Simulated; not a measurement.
# Optical absorption of NaI by LDA, r²SCAN and PBE

NaI, cubic, space group Fm3̄m (No. 225), with a = 6.473 Å. The same cell was run with LDA, r²SCAN and PBE on 8 × 8 × 8 k-points, from independent transitions between the bands. The plot shows ε₂.

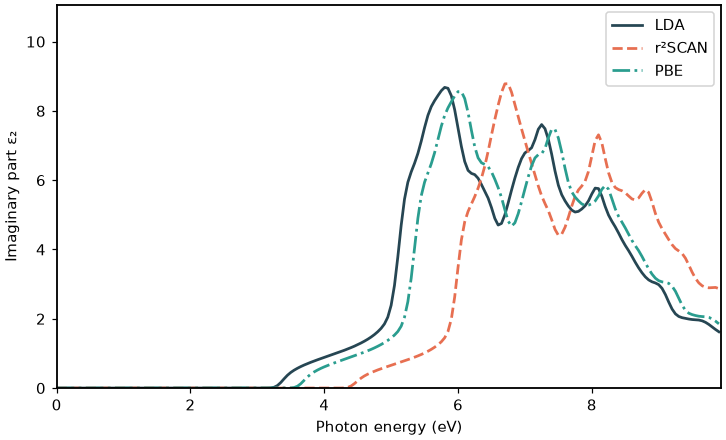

```
functional  smallest vertical gap (eV)    ε∞  one peak of ε₂ (eV)
       LDA                        3.33  3.94                  5.8
    r²SCAN                        4.43  3.42                  6.7
       PBE                        3.64  3.77                  6.0
```

r²SCAN opens the widest vertical gap, 4.43 eV, 1.10 eV more than LDA, and has the lowest ε∞. Moved up by 0.90 eV, the curve of LDA stays within 13 % of the tallest peak from that of r²SCAN. Small bumps can be left over from the k-mesh. Excitons are missing, so measured absorption is stronger near its onset. Local fields are left out. All of these functionals as a rule give too small a gap. Spin–orbit coupling, sizeable for I, isn't included.

Values given without a source come from calculations.

Wall times of the underlying runs (SCF and optical response, NaI, 2 atoms, k-mesh 6×6×6, dense mesh 8×8×8), all on 4 threads of Arm Neoverse V2, shared host:

| level | cutoff | wall time |
| --- | --- | --- |
| PBE | 420 eV | 6.1 s |
| LDA | 420 eV | 6.2 s |
| r2SCAN | 500 eV | 11 s |
